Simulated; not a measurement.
# Direct or indirect: AgBr (Fm-3m)

```cif
data_structure
_symmetry_space_group_name_H-M 'Fm-3m'
_symmetry_Int_Tables_number 225
_cell_length_a 5.7403
_cell_length_b 5.7403
_cell_length_c 5.7403
_cell_angle_alpha 90.000
_cell_angle_beta 90.000
_cell_angle_gamma 90.000
_cell_volume 189.15
loop_
_atom_site_label
_atom_site_type_symbol
_atom_site_symmetry_multiplicity
_atom_site_Wyckoff_symbol
_atom_site_fract_x
_atom_site_fract_y
_atom_site_fract_z
_atom_site_occupancy
Ag1 Ag 4 a 0.00000 0.00000 0.00000 1
Br1 Br 4 b 0.50000 0.00000 0.00000 1
```

Method: PBE, independent particles, without spin-orbit coupling, line width 0.1 eV (Gaussian). The band structure gives a fundamental gap of 0.67 eV. The spectrum of vertical transitions near the edge:

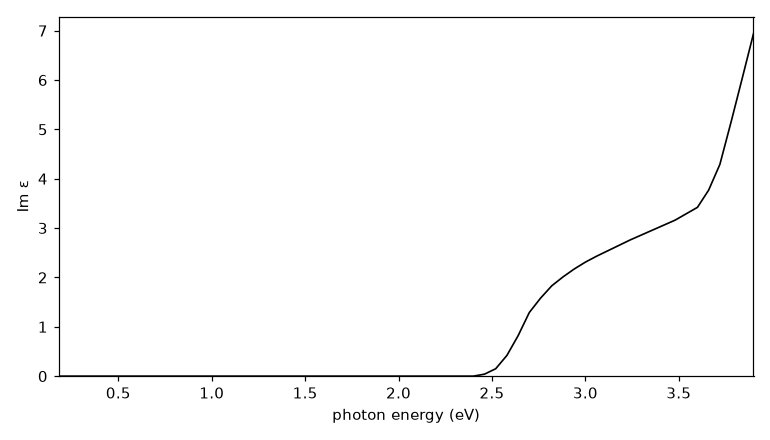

Q: Is the gap direct or indirect, and about where do vertical transitions set in?

A: Indirect, by the band path, whose least direct gap is 2.61 eV. The curves fit this: they stay near zero above 0.67 eV and rise only from about 2.6 eV, though a forbidden direct transition would look alike. Lines are broadened by 0.1 eV, which spreads the edge, and phonons, which would give weak absorption from the fundamental gap up, are left out.

Run times and hardware (PBE, AgBr, 2 atoms, k-mesh 7×7×7, cutoff 420 eV), all on 2 threads of Arm Neoverse V2, shared host:

| run | dense mesh | wall time |
| --- | --- | --- |
| SCF and bands | – | 1.4 s |
| SCF and optical response | 9×9×9 | 19 s |

[Logs are printed without paths, hosts, clocks, repeated set-up lines and the standing remarks that a program may print on its own settings, such as how far it seeks lower states.]
